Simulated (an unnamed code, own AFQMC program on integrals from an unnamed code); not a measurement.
# AlN (singlet): quantum Monte Carlo beside coupled cluster at distance Al1–N2 = 3.758 Å, 6-31G, part 2 of 2

unnamed code, Gaussian basis, and an in-house AFQMC program on its integrals; all values are calculated; 6-31G, frozen cores.

### Step 13. Phaseless AFQMC, CISD trial on RHF

It reads the integrals that the CCSD(T) run on this determinant wrote.

The run is started by

```bash
afqmc ham --method phaseless --trial cisd --walkers 4000 --populations 20 --least-time 60 --time-step 0.005 --steps-per-block 50 --equilibration-blocks 40 --max-blocks 4000 --target-error 0.00034 --factor-cut 1e-05 --seed 3002 --release-times 0.24,0.51,0.99,1.62,2.4 --release-step 0.03 --release-every 3 --taylor-order 6
```

The program printed:

```text
orbitals 16  electrons 4 4  factors 74 of 270
reference energy -296.02487205 Eh
CCSD correlation -0.16841122 Eh in 27 cycles, weight of the determinant in the CISD state 0.6232
energy of the start -296.193283 Eh
 block  time / (1/Eh)  mean weight  energy / Eh
     1     0.250  0.9997  -296.190878
     2     0.500  0.9999  -296.190589
     3     0.750  1.0000  -296.191377
     4     1.000  0.9999  -296.191564
     5     1.250  1.0001  -296.192186
     6     1.500  0.9999  -296.193031
     7     1.750  1.0000  -296.193483
     8     2.000  0.9998  -296.193500
     9     2.250  0.9999  -296.194092
    10     2.500  0.9999  -296.194311
    13     3.250  0.9998  -296.194731
    17     4.250  0.9995  -296.196720
    21     5.250  0.9998  -296.195316
    25     6.250  0.9995  -296.194420
    29     7.250  1.0001  -296.195577
    33     8.250  0.9998  -296.195893
    37     9.250  0.9997  -296.197170
    41    10.250  1.0001  -296.195071
    45    11.250  1.0002  -296.195930
    49    12.250  1.0001  -296.194994
    53    13.250  1.0002  -296.196207
    57    14.250  1.0001  -296.195127
    61    15.250  1.0000  -296.197150
    65    16.250  0.9998  -296.198450
    69    17.250  1.0001  -296.198007
    73    18.250  1.0000  -296.196876
    77    19.250  0.9997  -296.195957
    81    20.250  1.0000  -296.195155
    85    21.250  1.0005  -296.197358
    89    22.250  1.0000  -296.197480
    93    23.250  0.9999  -296.194528
    97    24.250  1.0003  -296.197237
   101    25.250  1.0002  -296.194817
   105    26.250  1.0003  -296.193980
   109    27.250  1.0001  -296.197846
   113    28.250  1.0003  -296.197662
   117    29.250  1.0000  -296.196893
   121    30.250  0.9994  -296.197940
   125    31.250  0.9993  -296.195841
   129    32.250  1.0000  -296.194247
   133    33.250  0.9998  -296.193806
   137    34.250  0.9998  -296.196002
   141    35.250  0.9994  -296.195864
   145    36.250  0.9997  -296.196653
   149    37.250  0.9998  -296.196306
   153    38.250  1.0002  -296.196692
   157    39.250  1.0002  -296.195296
error from the spread of 20 populations
released: time / (1/Eh)  energy / Eh  error  mean overlap
  0.24  -296.197099  0.000309  1.0017
  0.51  -296.197669  0.000285  1.0013
  0.99  -296.199430  0.000275  1.0011
  1.62  -296.200671  0.000476  1.0040
  2.40  -296.200441  0.000755  1.0099
energy -296.195972 +/- 0.000275 Eh
```

Energy -8059.9030 ± 0.0075 eV. Caveats: constraint bias not in the error; other roots.

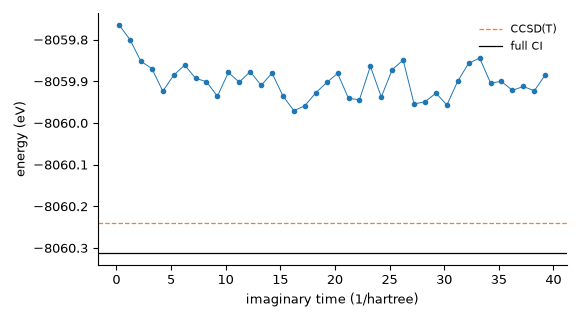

Block energies along the walk.

### Step 14. Phaseless AFQMC, CID trial on RHF (settings varied)

It reads the integrals that the CCSD(T) run on this determinant wrote.

The run is started by

```bash
afqmc ham --method phaseless --trial cid --walkers 160 --populations 1 --least-time 40 --time-step 0.0025 --steps-per-block 10 --equilibration-blocks 120 --max-blocks 800 --target-error 0.00136 --factor-cut 1e-05 --seed 2021 --taylor-order 6
```

The program printed:

```text
orbitals 16  electrons 4 4  factors 74 of 270
reference energy -296.02487205 Eh
CCSD correlation -0.16841122 Eh in 27 cycles, weight of the determinant in the CISD state 0.6232
energy of the start -296.197614 Eh
 block  time / (1/Eh)  mean weight  energy / Eh
     1     0.025  1.0004  -296.197061
     2     0.050  1.0001  -296.196370
     3     0.075  0.9999  -296.195974
     4     0.100  1.0001  -296.195581
     5     0.125  1.0002  -296.194901
     6     0.150  0.9999  -296.194778
     7     0.175  1.0003  -296.194600
     8     0.200  0.9996  -296.193941
     9     0.225  1.0002  -296.193093
    10     0.250  1.0000  -296.192742
    24     0.600  0.9999  -296.190559
    47     1.175  0.9998  -296.189277
    70     1.750  0.9998  -296.192729
    93     2.325  1.0004  -296.185701
   116     2.900  0.9995  -296.188576
   139     3.475  1.0001  -296.187501
   162     4.050  0.9999  -296.187360
   185     4.625  0.9999  -296.187112
   208     5.200  0.9998  -296.192430
   231     5.775  0.9994  -296.201213
   254     6.350  0.9997  -296.197989
   277     6.925  1.0000  -296.189417
   300     7.500  1.0005  -296.195378
   323     8.075  1.0002  -296.206867
   346     8.650  1.0006  -296.203557
   369     9.225  0.9993  -296.205017
   392     9.800  1.0005  -296.197065
   415    10.375  0.9998  -296.195458
   438    10.950  1.0003  -296.206137
   461    11.525  1.0001  -296.202754
   484    12.100  0.9995  -296.209254
   507    12.675  0.9998  -296.213753
   530    13.250  0.9993  -296.195360
   553    13.825  0.9998  -296.200285
   576    14.400  0.9995  -296.195954
   599    14.975  1.0002  -296.184648
   622    15.550  0.9997  -296.204039
   645    16.125  0.9993  -296.210578
   668    16.700  0.9999  -296.205237
   691    17.275  1.0001  -296.211286
   714    17.850  0.9998  -296.228288
   737    18.425  1.0000  -296.227317
   760    19.000  1.0002  -296.216582
   783    19.575  1.0013  -296.209851
   806    20.150  1.0007  -296.203062
   829    20.725  0.9995  -296.193522
   852    21.300  1.0005  -296.213218
   875    21.875  1.0008  -296.221839
   898    22.450  1.0002  -296.266020
blocks merged  error / Eh  count
     1  0.000534  800
     2  0.000743  400
     4  0.001031  200
     8  0.001414  100
    16  0.001960  50
    32  0.002684  25
    64  0.003592  12
energy -296.206003 +/- 0.002684 Eh
```

Energy -8060.1760 ± 0.0730 eV. The run doesn't count as converged. Caveats: constraint bias not in the error; error not settled; halves of the run differ; error above the target; other roots. The error still grows with block length (0.0533 to 0.0978 eV), so the bar may be too small.

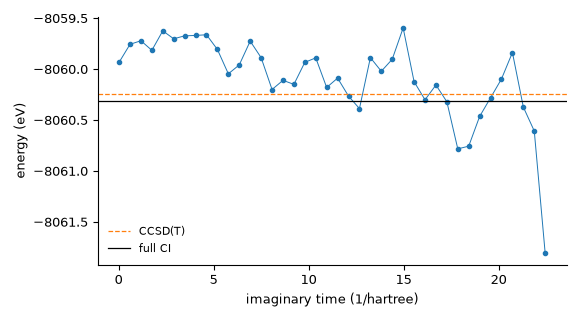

Block energies along the walk.

### Step 15. Free-projection AFQMC, CID trial on RHF (settings varied)

It reads the integrals that the CCSD(T) run on this determinant wrote.

The run is started by

```bash
afqmc ham --method free --trial cid --walkers 20 --time-step 0.08 --max-blocks 30 --target-error 0.00136 --factor-cut 1e-05 --seed 2773 --times 0.0,0.48,0.96,2.0,3.04,4.0 --taylor-order 6
```

The program printed:

```text
orbitals 16  electrons 4 4  factors 74 of 270
reference energy -296.02487205 Eh
CCSD correlation -0.16841122 Eh in 27 cycles, weight of the determinant in the CISD state 0.6232
repeat  energy at the last time / Eh  error
    10  -296.184075  0.037810
    20  -296.198768  0.020864
    30  -296.193051  0.016737
time / (1/Eh)  energy / Eh  error  mean overlap
  0.00  -296.193841  0.002717  1.4788
  0.48  -296.200289  0.003170  1.4413
  0.96  -296.205664  0.002615  1.4695
  2.00  -296.207728  0.003755  1.4872
  3.04  -296.221919  0.010228  1.4378
  4.00  -296.193051  0.016737  1.4889
energy -296.193051 +/- 0.016737 Eh
```

Hardware: 1 × NVIDIA H100 80GB HBM3 with 2 threads of AMD EPYC 7R13 (Zen 3), shared host.

Energy -8059.8235 ± 0.4554 eV. The run doesn't count as converged. Caveats: remainder of the start not in the error; phase noise grows fast; error above the target; other roots.

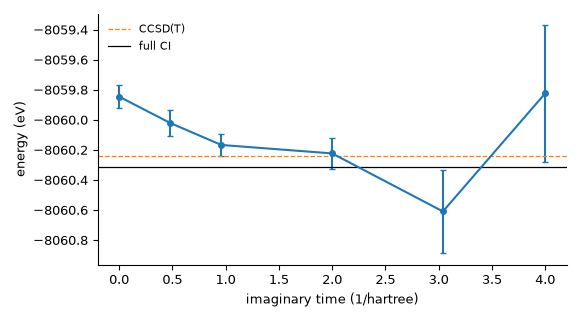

Energy against projection time, with error bars.

### Step 16. UHF

The input, in.yaml:

```yaml
crystal:
  periodic: [false, false, false]
  atoms:
    - {symbol: Al, position_ang: [0.000000, 0.000000, 0.000000]}
    - {symbol: N, position_ang: [0.000000, 0.000000, 3.758000]}
basis:
  gaussian: {orbitals: 6-31G}
magnetization: {spin_polarized: true, initial_magnetization: 0}
hamiltonian: {xc: hf}
output: {orbitals: {seedname: orbitals}}
```

The run is started by

```bash
dft run in.yaml --threads 1 --pin off --events-out ev --progress --plain --max-ram 16896MiB --backend cuda --devices 0, --max-vram 18GiB
```

The program printed, cut to the lines that bear on the results:

```text
Functional definition: HF
  name "HF"
  cite "Fock, Z. Phys. 61, 126 (1930) doi:10.1007/BF01340294"
  parent pbe
[...]
270 factors; integrals over basis functions are off by at most 2.0e-4 eV
[...]
mean field -8059.09739381 eV, -296.1663665700 hartree, gradient 3.9e-6 eV, S^2 1.998451; 16 other end points of the search recorded, 0 dependent functions left out
reference -8059.09739381 eV, -296.1663665700 hartree; 10, 10 occupied and 12, 12 virtual orbitals, 270 factors
Total energy: -8059.09739381 eV, -296.1663665700 hartree
```

It took 4.7 s on 1 × NVIDIA H100 80GB HBM3 with 1 thread of AMD EPYC 7R13 (Zen 3), shared host.

From the report: ⟨S²⟩ of the determinant 1.998 (pure singlet: 0.00). The determinant is far from a pure spin state, so its energy mixes those of several spin states (harmless only where they are near-degenerate, as at dissociation).

### Step 17. CCSD(T) on UHF

Edit in.yaml of step 16 so:

```diff
@@ -8,3 +8,2 @@
 magnetization: {spin_polarized: true, initial_magnetization: 0}
-hamiltonian: {xc: hf}
-output: {orbitals: {seedname: orbitals}}
+correlation: {method: ccsd_t, electrons: outside_noble_gas, hamiltonian_folder: ham}
```

The command is unchanged.

The program printed, cut to the lines that bear on the results:

```text
Functional definition: HF
  name "HF"
  cite "Fock, Z. Phys. 61, 126 (1930) doi:10.1007/BF01340294"
  parent pbe
[...]
270 factors; integrals over basis functions are off by at most 2.0e-4 eV
[...]
mean field -8059.09739381 eV, -296.1663665700 hartree, gradient 1.7e-6 eV, S^2 1.998451; 37 other end points of the search recorded, 0 dependent functions left out
determinant -8059.09739381 eV, -296.1663665700 hartree, with singles and doubles -8061.52105007 eV, -296.2554342947 hartree
determinant -8059.09301524 eV, -296.1662056608 hartree, with singles and doubles -8061.79888384 eV, -296.2656444977 hartree
determinant -8059.08461302 eV, -296.1658968847 hartree, with singles and doubles -8061.78500754 eV, -296.2651345528 hartree
determinant -8059.07364830 eV, -296.1654939387 hartree, with singles and doubles -8060.98114992 eV, -296.2355933302 hartree
[...]
determinant -8057.05436580 eV, -296.0912866754 hartree, with singles and doubles -8063.04992525 eV, -296.3116194215 hartree
determinant -8057.01511207 eV, -296.0898441276 hartree, with no singles and doubles
determinant -8055.24713176 eV, -296.0248720495 hartree, with singles and doubles -8059.82978473 eV, -296.1932814401 hartree
6 core orbitals not correlated: weight in the atoms' cores, before any rotation towards them, 1.000 or more for the frozen orbitals, at most 0.000 for the correlated occupied ones
reference -8059.09739381 eV, -296.1663665700 hartree; 4, 4 occupied and 12, 12 virtual orbitals, 270 factors
second order -1.32723471 eV of doubles, -0.00000000 eV of singles
cycle   1  -1.73015805 eV  change   -4.0e-1 eV  update   7.2e-2
[...]
cycle  30  -3.38866152 eV  change   -1.4e-6 eV  update   3.7e-6
perturbative correction -0.49377818 eV, -0.0181460135 hartree
WARN: the results are in doubt because among natural orbitals full CI differs from the method by +2.860 eV
Total energy: -8062.97983351 eV, -296.3090435976 hartree
In doubt: among natural orbitals full CI differs from the method by +2.860 eV
```

It took 16 s on 1 × NVIDIA H100 80GB HBM3 with 1 thread of AMD EPYC 7R13 (Zen 3), shared host.

From the report: ⟨S²⟩ of the determinant 1.998 (pure singlet: 0.00); correlation -3.8824 eV; T1 0.009; largest double amplitude 0.65. The determinant is far from a pure spin state, so its energy mixes those of several spin states (harmless only where they are near-degenerate, as at dissociation). Mind the lines of doubt at the end of the log.

This run also writes the integrals to the folder ham.

### Step 18. CCSDT(Q) on UHF

Edit in.yaml of step 17 so:

```diff
@@ -8,2 +8,2 @@
 magnetization: {spin_polarized: true, initial_magnetization: 0}
-correlation: {method: ccsd_t, electrons: outside_noble_gas, hamiltonian_folder: ham}
+correlation: {method: ccsdt_q, electrons: outside_noble_gas}
```

The command is unchanged.

The program printed, cut to the lines that bear on the results:

```text
Functional definition: HF
  name "HF"
  cite "Fock, Z. Phys. 61, 126 (1930) doi:10.1007/BF01340294"
  parent pbe
[...]
441 factors; integrals over basis functions are off by at most 6.2e-8 eV
[...]
mean field -8059.09744886 eV, -296.1663685933 hartree, gradient 1.7e-6 eV, S^2 1.998451; 39 other end points of the search recorded, 0 dependent functions left out
determinant -8059.09744886 eV, -296.1663685933 hartree, with singles and doubles -8061.52110056 eV, -296.2554361504 hartree
determinant -8059.09307275 eV, -296.1662077739 hartree, with singles and doubles -8061.79894773 eV, -296.2656468453 hartree
determinant -8059.08465306 eV, -296.1658983562 hartree, with singles and doubles -8061.78469241 eV, -296.2651229722 hartree
determinant -8059.07369022 eV, -296.1654954792 hartree, with singles and doubles -8060.98040774 eV, -296.2355660558 hartree
[...]
determinant -8055.24714226 eV, -296.0248724353 hartree, with singles and doubles -8059.82981853 eV, -296.1932826821 hartree
6 core orbitals not correlated: weight in the atoms' cores, before any rotation towards them, 1.000 or more for the frozen orbitals, at most 0.000 for the correlated occupied ones
reference -8059.09744886 eV, -296.1663685933 hartree; 4, 4 occupied and 12, 12 virtual orbitals, 441 factors
second order -1.32724710 eV of doubles, -0.00000000 eV of singles
cycle   1  -1.73016575 eV  change   -4.0e-1 eV  update   7.2e-2
[...]
the amplitudes didn't converge, or were refused; trying again from the screening CCSD amplitudes
[...]
cycle  28  -3.74549497 eV  change    1.1e-7 eV  update   6.4e-8
perturbative correction 0.01306890 eV, 0.0004802734 hartree
WARN: the results are in doubt because among natural orbitals full CI differs from the method by +2.852 eV
WARN: the results are in doubt because a second pair is broken (1.01)
Total energy: -8062.82987493 eV, -296.3035327213 hartree
In doubt: a second pair is broken (1.01)
In doubt: among natural orbitals full CI differs from the method by +2.852 eV
```

It took 27 s on 1 × NVIDIA H100 80GB HBM3 with 1 thread of AMD EPYC 7R13 (Zen 3), shared host.

From the report: ⟨S²⟩ of the determinant 1.998 (pure singlet: 0.00); correlation -3.7324 eV; T1 0.010; largest double amplitude 0.79. The determinant is far from a pure spin state, so its energy mixes those of several spin states (harmless only where they are near-degenerate, as at dissociation). Mind the lines of doubt at the end of the log.

### Step 19. CCSDTQ on UHF

Edit in.yaml of step 18 so:

```diff
@@ -8,2 +8,2 @@
 magnetization: {spin_polarized: true, initial_magnetization: 0}
-correlation: {method: ccsdt_q, electrons: outside_noble_gas}
+correlation: {method: ccsdtq, electrons: outside_noble_gas}
```

Same command.

The program printed, cut to the lines that bear on the results:

```text
Functional definition: HF
  name "HF"
  cite "Fock, Z. Phys. 61, 126 (1930) doi:10.1007/BF01340294"
  parent pbe
[...]
441 factors; integrals over basis functions are off by at most 6.2e-8 eV
[...]
mean field -8059.09744886 eV, -296.1663685933 hartree, gradient 1.7e-6 eV, S^2 1.998451; 39 other end points of the search recorded, 0 dependent functions left out
determinant -8059.09744886 eV, -296.1663685933 hartree, with singles and doubles -8061.52110056 eV, -296.2554361504 hartree
determinant -8059.09307275 eV, -296.1662077739 hartree, with singles and doubles -8061.79894773 eV, -296.2656468453 hartree
determinant -8059.08465306 eV, -296.1658983562 hartree, with singles and doubles -8061.78469241 eV, -296.2651229722 hartree
determinant -8059.07369022 eV, -296.1654954792 hartree, with singles and doubles -8060.98040774 eV, -296.2355660558 hartree
[...]
determinant -8055.88621584 eV, -296.0483579565 hartree, with no singles and doubles
determinant -8055.24714226 eV, -296.0248724353 hartree, with singles and doubles -8059.82981853 eV, -296.1932826821 hartree
6 core orbitals not correlated: weight in the atoms' cores, before any rotation towards them, 1.000 or more for the frozen orbitals, at most 0.000 for the correlated occupied ones
reference -8059.09744886 eV, -296.1663685933 hartree; 4, 4 occupied and 12, 12 virtual orbitals, 441 factors
second order -1.32724710 eV of doubles, -0.00000000 eV of singles
cycle   1  -1.73016632 eV  change   -4.0e-1 eV  update   7.2e-2
[...]
the amplitudes didn't converge, or were refused; trying again from the screening CCSD amplitudes
[...]
cycle  79  -3.72404103 eV  change   -6.2e-9 eV  update   3.8e-7
WARN: the results are in doubt because among natural orbitals the method converges to other amplitudes
WARN: the results are in doubt because a second pair is broken (0.99)
Total energy: -8062.82148989 eV, -296.3032245768 hartree
In doubt: a second pair is broken (0.99)
In doubt: among natural orbitals the method converges to other amplitudes
```

Wall time 1.9 min (1 × NVIDIA H100 80GB HBM3 with 1 thread of AMD EPYC 7R13 (Zen 3), shared host).

From the report: ⟨S²⟩ of the determinant 1.998 (pure singlet: 0.00); correlation -3.7240 eV; T1 0.010; largest double amplitude 0.78. The determinant is far from a pure spin state, so its energy mixes those of several spin states (harmless only where they are near-degenerate, as at dissociation). Mind the lines of doubt at the end of the log.

### Step 20. Free-projection AFQMC, CID trial on UHF (settings varied)

It reads the integrals that the CCSD(T) run on this determinant wrote.

The run is started by

```bash
afqmc ham --method free --trial cid --walkers 20 --time-step 0.08 --max-blocks 30 --target-error 0.00136 --factor-cut 1e-05 --seed 2773 --times 0.0,0.48,0.96,2.0,3.04,4.0 --taylor-order 6
```

The program printed:

```text
orbitals 16  electrons 4 4  factors 74 of 270
reference energy -296.16636657 Eh
CCSD correlation -0.12453123 Eh in 28 cycles, weight of the determinant in the CISD state 0.4073
repeat  energy at the last time / Eh  error
    10  -296.302419  0.001424
    20  -296.301889  0.001379
    30  -296.302063  0.001322
time / (1/Eh)  energy / Eh  error  mean overlap
  0.00  -296.290140  0.000693  2.4255
  0.48  -296.298692  0.001131  2.4210
  0.96  -296.299411  0.001467  2.4720
  2.00  -296.300619  0.001505  2.5592
  3.04  -296.301203  0.001728  2.5515
  4.00  -296.302063  0.001322  2.5178
energy -296.302063 +/- 0.001322 Eh
```

Hardware: 1 × NVIDIA H100 80GB HBM3 with 2 threads of AMD EPYC 7R13 (Zen 3), shared host.

Energy -8062.7899 ± 0.0360 eV. Caveats: remainder of the start not in the error; start is not spin pure; large difference.

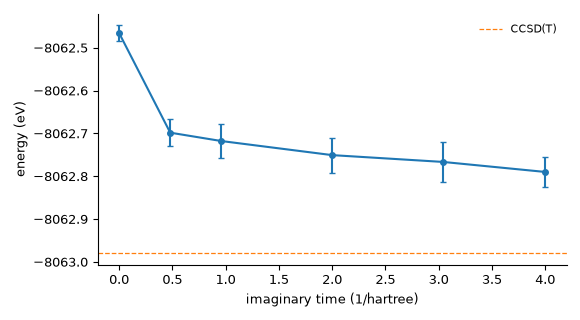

Energy against projection time, with error bars.

### Step 21. All levels side by side

On the RHF determinant, counted from full CI (exact for this spin and basis):

| level | energy (eV) | from full CI (kcal/mol) | statistical error (kcal/mol) |
| --- | --- | --- | --- |
| HF | -8055.2471 | +116.81 |  |
| MP2 | -8058.5460 | +40.74 |  |
| CCSD | -8059.8298 | +11.13 |  |
| CCSD(T) | -8060.2401 | +1.67 |  |
| CCSDT(Q) | -8060.3396 | -0.62 |  |
| CCSDTQ | -8060.3005 | +0.28 |  |
| full CI | -8060.3126 | 0.00 |  |
| Phaseless AFQMC, CISD trial, step 0.005, 4000 walkers | -8059.9030 | +9.45 | 0.17 |

On the UHF determinant, counted from CCSDTQ (a yardstick, not exact):

| level | energy (eV) | from CCSDTQ (kcal/mol) | statistical error (kcal/mol) |
| --- | --- | --- | --- |
| HF | -8059.0974 | +85.88 |  |
| MP2 | -8060.4246 | +55.27 |  |
| CCSD | -8062.4861 | +7.74 |  |
| CCSD(T) | -8062.9798 | -3.65 |  |
| CCSDT(Q) | -8062.8299 | -0.19 |  |
| CCSDTQ | -8062.8215 | 0.00 |  |
| Free-projection AFQMC, CID trial, step 0.08, 20 walkers | -8062.7899 | +0.73 | 0.83 |

The functionals' totals stand on their own zeros and serve differences with other points: PBE -8073.451 eV; r2SCAN -8077.240 eV; PBE0 -8074.065 eV; B3LYP -8079.595 eV; wB97M-V -8077.761 eV; B2PLYP -8073.806 eV.

### Step 22. What came out

This closing draws on all 2 parts.

| quantity | value |
| --- | --- |
| CCSD(T) on RHF from full CI | +1.67 kcal/mol |
| Phaseless AFQMC, CISD trial on RHF from full CI | +9.45 ± 0.17 kcal/mol |

On RHF the phaseless walk with the CISD trial lies +9.45 kcal/mol from full CI, 55 times its error bar: mostly the bias of the constraint. The UHF determinant mixes spins, and coupled cluster on it falls towards a lower state of higher spin, below full CI for this spin; those rows describe another state, so no misses are drawn from them. Error bars are statistical and leave out the constraint, the time step and what remains of the start.
